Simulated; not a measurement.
# As_O in TiO₂ by LDA and PBEsol

As on an O site (As_O) in TiO₂ (Pbcn), in a supercell of 48 atoms, run with LDA and with PBEsol, both on r²SCAN geometries. Chemical potentials are those of the pure elements in each functional. For O that is the O-rich limit. Other conditions shift all charge states alike, by an amount that depends on the compounds of As too. Each panel has its own valence edge at zero. The table lists the levels that lie inside the gap in both.

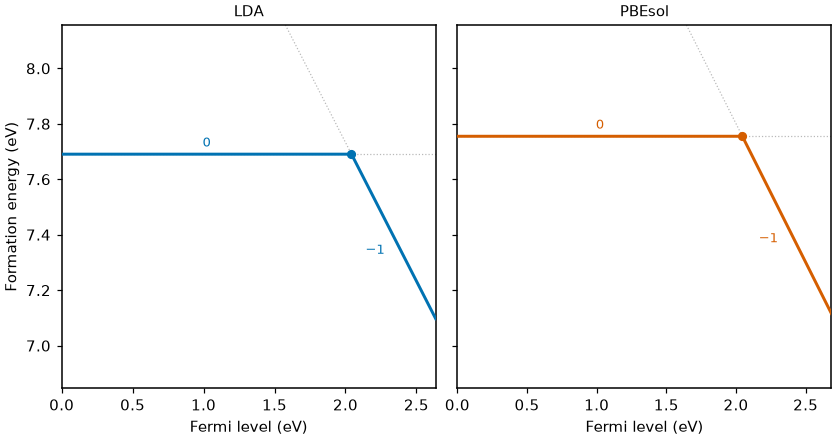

```
level above the valence edge (eV)   LDA  PBEsol
                          ε(0/−1)  2.04    2.05
                              gap  2.64    2.68
```

The gap opens from 2.64 eV in LDA to 2.68 eV in PBEsol. Through the gap the lowest state goes 0 → −1 in both. ε(0/−1) moves up by 0.00 eV, counted from each one's valence edge. Under these conditions the neutral defect costs 7.69 eV in LDA and 7.76 eV in PBEsol. Charge states from 0 to −1 were run. Dotted lines continue the other charge states. The host's structure is taken as given; whether TiO₂ has it at room conditions isn't tested.

Unless a measurement is named, the values are calculated.

Measured cost of this study's runs, whether or not they are used above, all on 4 threads of Arm Neoverse V2, shared host:

| run | level | formula | atoms | charge | k-mesh | cutoff | wall time |
| --- | --- | --- | --- | --- | --- | --- | --- |
| DFPT phonons | PBEsol | TiO2 | 12 | 0 | 5×5×5 | 420 eV | 3.3 min |
| SCF | PBEsol | Ti16AsO31 | 48 | -1 | 1×1×1 | 420 eV | 5.6 s |
| SCF and fields at the nuclei | PBEsol, spin-polarised | Ti16AsO31 | 48 | 0 | 1×1×1 | 420 eV | 21 s |
| SCF | PBEsol | TiO2 | 48 | 0 | 1×1×1 | 420 eV | 4.5 s |
| place-levels (post-processing) | PBEsol | Ti16AsO31 | 48 | 0 | – | – | 0.2 s |
| SCF | LDA | Ti16AsO31 | 48 | -1 | 1×1×1 | 420 eV | 5.3 s |
| SCF and fields at the nuclei | LDA, spin-polarised | Ti16AsO31 | 48 | 0 | 1×1×1 | 420 eV | 19 s |
| SCF | LDA | TiO2 | 48 | 0 | 1×1×1 | 420 eV | 4.3 s |
| place-levels (post-processing) | LDA | Ti16AsO31 | 48 | 0 | – | – | 0.2 s |

Each time is that of one step. Some steps read the files of earlier runs, which need not all be listed here.
